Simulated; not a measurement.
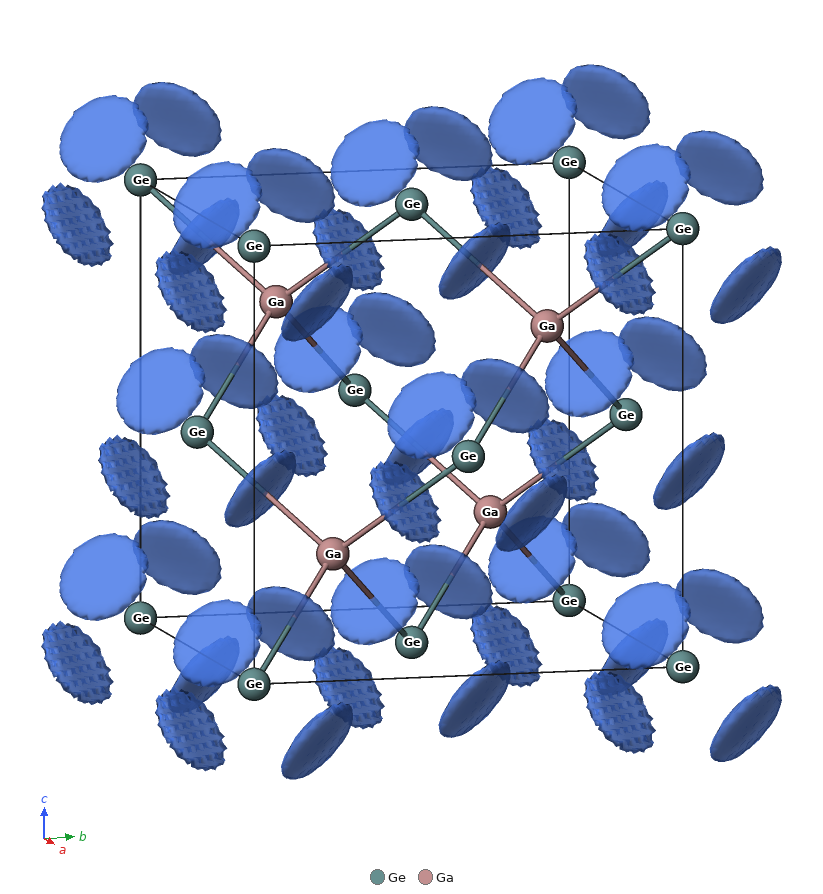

Figure 1: GaGe. Isosurface of the electron localisation function at 0.65 (blue), seen slightly off an axis. Core shells and regions of very low density are left out. Sticks mark near contacts.

Space group F-43m; a structure from a database of computed crystals, not necessarily the ambient phase.

Method: Kohn-Sham DFT of a periodic cell, HSE06, built-in PAW.

```
Ge Ga
1.0
     5.79569    0.00000    0.00000
     0.00000    0.00000   -5.79569
     0.00000    5.79569    0.00000
Ge Ga
4 4
Direct
  0.50000 0.50000 0.00000
  0.00000 0.50000 0.50000
  0.00000 0.00000 0.00000
  0.50000 0.00000 0.50000
  0.25000 0.75000 0.25000
  0.75000 0.75000 0.75000
  0.75000 0.25000 0.25000
  0.25000 0.25000 0.75000
```

Question: What do the ELF domains correspond to?

Answer: The ELF exceeds this value in 16 regions between bonded Ga–Ge atoms, counted in one cell of 8 atoms. Any copies at cell faces, edges or corners count once. Along the contacts the grid gives the following. Ga–Ge (2.51 Å): the ELF peaks at about 0.70 between the atoms.

Question: Metal or insulator at this level of theory?

Answer: It is gapless in this calculation (a metal or semimetal).

Timing: the HSE06 band structure behind this (2 atoms in its input) needed 23 s on one NVIDIA H100 GPU, with 2 threads of AMD EPYC 7R13 (Zen 3). The host was shared, and the program was a development build.
